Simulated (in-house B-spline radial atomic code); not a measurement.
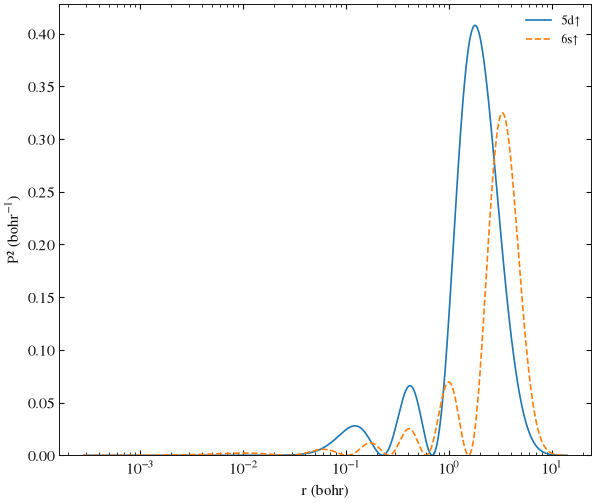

System: a free Lu atom, configuration [Xe] 4f14 5d1 6s2 (high spin). Level of theory: non-relativistic BLYP, spin-polarised, spherical fractional occupations, point nucleus, basis-set limit. Computed with an in-house B-spline radial code.

The plot shows the radial probability densities P² of 6s up and 5d up.

Q: Read the plot.

Answer: 5d up: outer maximum at 1.79 bohr, ⟨r⟩ = 2.64 bohr, 2 nodes, eigenvalue −2.67 eV; 6s up: outer maximum at 3.30 bohr, ⟨r⟩ = 3.92 bohr, 5 nodes, eigenvalue −4.06 eV.

Timing: the run behind this took 0.33 s of wall time on one thread (processor not recorded).
